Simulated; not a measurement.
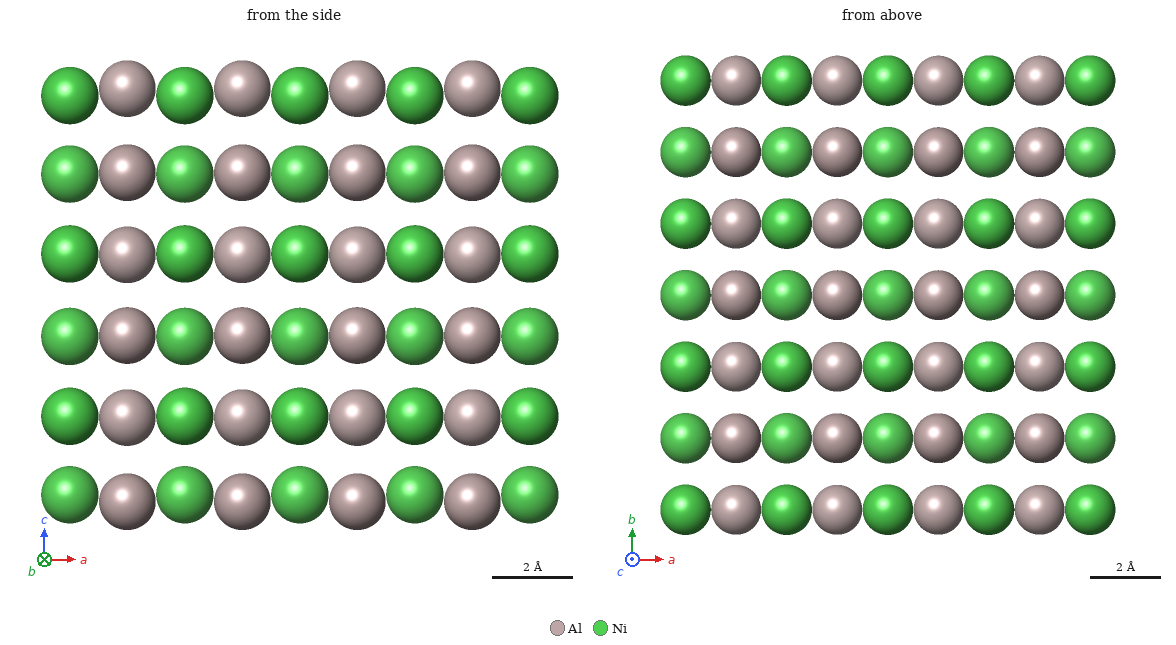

A spheres-only picture of a periodic slab, seen from the side and from above. The surface normal points up in side views; the vacuum is left out. 4×3 cells are drawn in the plane, with atoms at the edges repeated.

The cell holds 6 Al, 6 Ni. The slab was cut from bulk AlNi (Pm-3m).

Q: Are the two faces alike, and what ends them?

A: The top face ends in Al and Ni, the bottom face in Al and Ni. The two faces are alike.

Q: Give the thickness from the bottom atom to the top atom.

A: About 10 Å from the lowest to the highest atom.

Q: Count the planes and say what each contains, starting at the top.

A: Six planes: AlNi / AlNi / AlNi / AlNi / AlNi / AlNi.

Q: Index the surface.

A: (1 1 0).

Calculation details: unnamed code, DFT PBE, scalar-relativistic, plane waves, PAW; wavefunction cutoff 420 eV, the zone sampled with 12×9×1 points, Gaussian smearing of 0.1 eV, no spin polarisation (a spin-restricted run, not always the ground state).

Q: Give the work function of each face.

A: 4.74 eV on both faces.

The initial geometry was a structure based on an entry of the Materials Project, from which, or from its relaxed cell, a slab was cut. The atoms were relaxed in a fixed cell with DFT PBE, scalar-relativistic, plane waves, PAW.

Run time: the PBE relaxation behind this (12 atoms in its input) took 2.6 min on 4 threads of Arm Neoverse V1, with a peak memory of 1.1 GiB. The command was `dft run input.yaml --threads 4 --pin off --max-ram 8192MiB --backend cpu --events-out ev --progress --plain --runs-dir out`. The host was shared, so the time is rough. The program was a development build.
